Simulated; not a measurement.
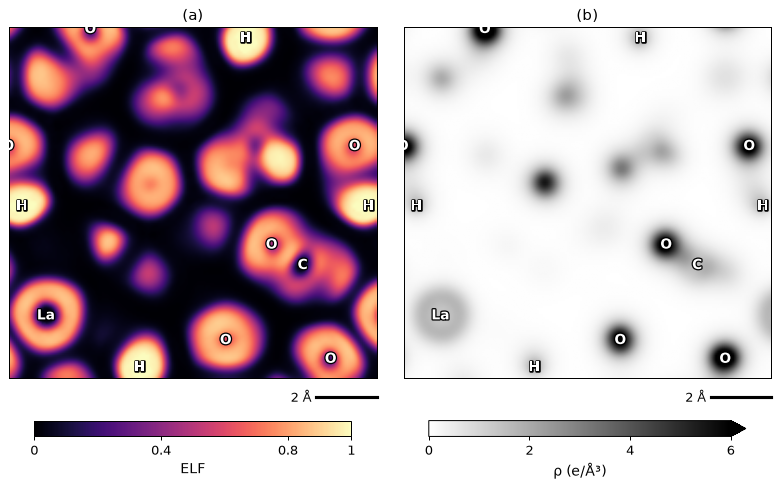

Figure. LaH$_{3}$C$_{3}$O$_{6}$. (a) electron localisation function; (b) valence pseudo-density on the (111) plane of the conventional cell.

Space group R3m; a structure from a database of computed crystals, not necessarily the ambient phase.

Computed with an electronic-structure code, DFT PBEsol, scalar-relativistic, plane waves, PAW.

The density is the valence pseudo-density of a PAW calculation; it isn't the true density close to the nuclei.

### What do the fields say about this system?

The section cuts through La, H, C and O sites. Atoms just off the plane (H, 0.5 Å away, C, 0.3 Å away and O, 0.3 Å away) can leave unmarked features too. C–O (1.26 Å): ρ at the midpoint is about 3 e/Å³; the ELF peaks at about 0.85 between the atoms (inside overlapping PAW spheres, so only a guide) (a shared but strongly polarised pair). Between the atoms the lowest density in this plane is 0.01 e/Å³. The features right at La lie inside the PAW spheres, where the map follows smoothed inner orbitals and isn't to be read closely.

Cost: the PBEsol cell relaxation behind this (13 atoms in its input) took 51 s of wall time on 4 threads of Intel Xeon Platinum 8259CL (Skylake/Cascade Lake), with a peak memory of 0.64 GiB. The host was shared with other jobs. The program was a development build.
